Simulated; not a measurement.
# Single-point calculation, with input and output: Si5H2

The run: single-point calculation of Si5H2, multiplicity 3. Method and program: UKS B3LYP5/6-31++G**.

The geometry was changed on purpose from one at this level: B3LYP-D4/def2-SVP. Figures and captions count atoms from 1; the log counts them from 0 in places.

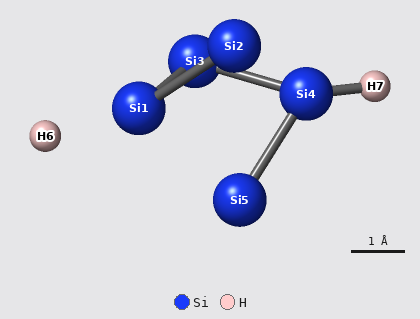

The input geometry (ball-and-stick view, seen at a tilt; atoms are numbered from 1 in the order of the input).

**Input file**
```yaml
crystal:
  periodic: [false, false, false]
  atoms:
    - {symbol: Si, position_ang: [0.476617, -0.236621, -1.480478]}
    - {symbol: Si, position_ang: [0.698878, -1.739608, 0.486158]}
    - {symbol: Si, position_ang: [-1.544529, -0.000156, -0.626631]}
    - {symbol: Si, position_ang: [-0.659003, 0.210356, 1.570541]}
    - {symbol: Si, position_ang: [0.967182, 1.539329, 0.354195]}
    - {symbol: H, position_ang: [1.108002, -0.046666, -3.220546]}
    - {symbol: H, position_ang: [-1.227387, 0.420285, 2.805822]}
basis:
  gaussian: {orbitals: "6-31++G**"}
magnetization: {spin_polarized: true, initial_magnetization: 2}
hamiltonian: {xc: {name: B3LYP5}}
output: {forces: true}
```

Machine: 4 threads of Arm Neoverse V2, 23 GiB of memory available, shared host.

Launch command:
```bash
dft run in.yaml --threads 4 --pin off --events-out ev --progress --plain --max-ram 3916MiB
```

**What the program printed**
```
Functional definition: B3LYP5
  name "B3LYP5"
  cite "Stephens, Devlin, Chabalowski & Frisch, J. Phys. Chem. 98, 11623 (1994) doi:10.1021/j100096a001"
  cite "Becke, Phys. Rev. A 38, 3098 (1988) doi:10.1103/PhysRevA.38.3098"
  cite "Lee, Yang & Parr, Phys. Rev. B 37, 785 (1988) doi:10.1103/PhysRevB.37.785"
  cite "Vosko, Wilk & Nusair, Can. J. Phys. 58, 1200 (1980) doi:10.1139/p80-159"
  parameter a0 = 0.2
  parameter ax = 0.72
  parameter ac = 0.81
  exchange = (1 - a0 - ax)*slater_x + ax*b88_x + a0*exact_x
  correlation = (1 - ac)*vwn5_c + ac*lyp_c
1059 factors; integrals over basis functions are off by at most 1.2e-3 eV
mean field evaluation 1: about -39404.3325 eV, gradient 1.9e1 eV
mean field evaluation 2: about -39398.7200 eV, gradient 3.2e1 eV
mean field evaluation 4: about -39407.6317 eV, gradient 4.2e0 eV
mean field evaluation 8: about -39407.9536 eV, gradient 4.3e-1 eV
mean field evaluation 16: about -39407.9646 eV, gradient 5.0e-2 eV
mean field evaluation 32: about -39407.9680 eV, gradient 4.8e-3 eV
mean field evaluation 64: about -39407.9680 eV, gradient 7.5e-6 eV
mean field evaluation 96: about -39407.5839 eV, gradient 1.3e0 eV
mean field -39407.96801876 eV, -1448.2161130094 hartree, gradient 9.9e-8 eV, S^2 2.012491; 9 other end points of the search recorded, 0 dependent functions left out
the calculation of the forces begins
reference -39407.96832770 eV, -1448.2161243625 hartree; 37, 35 occupied and 90, 92 virtual orbitals, 1059 factors
Total energy: -39407.96832770 eV, -1448.2161243625 hartree
Atom 0 at     0.476617    -0.236621    -1.480478 Å, force     1.892214     1.354231    -1.752870 eV/Å
Atom 1 at     0.698878    -1.739608     0.486158 Å, force    -0.373014     0.048022     0.076437 eV/Å
Atom 2 at    -1.544529    -0.000156    -0.626631 Å, force    -0.969956    -0.347722     0.985047 eV/Å
Atom 3 at    -0.659003     0.210356     1.570541 Å, force     1.816401    -0.103808    -4.138137 eV/Å
Atom 4 at     0.967182     1.539329     0.354195 Å, force    -0.194771    -0.683284    -0.203352 eV/Å
Atom 5 at     1.108002    -0.046666    -3.220546 Å, force    -1.071454    -0.462604     2.879645 eV/Å
Atom 6 at    -1.227387     0.420285     2.805822 Å, force    -1.099421     0.195166     2.153230 eV/Å
Dipole moment:    -0.159591     0.169634     0.061865 e Å
```

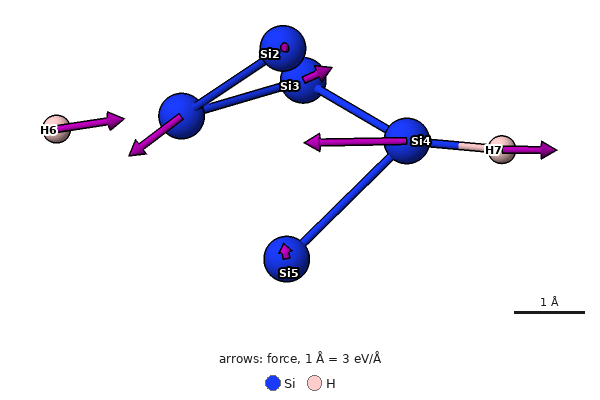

Forces on the atoms as pink arrows (ball-and-stick view, seen at a tilt; atoms are numbered from 1 in the order of the input). The largest act on Si4 (4.52 eV/Å); H6 (3.11 eV/Å); Si1 (2.91 eV/Å); H7 (2.43 eV/Å), among others. The geometry is not a stationary point of this energy.

**Results in brief**

```csv
quantity,value
outcome,converged
total energy,−39407.9683 eV
⟨S²⟩,2.012
SCF solution under orbital rotations,stable
largest force (length of the vector),4.520 eV/Å
dipole moment,1.16 D
wall time,29 s (CPU time 1.8 min)
peak memory,0.56 GiB
```
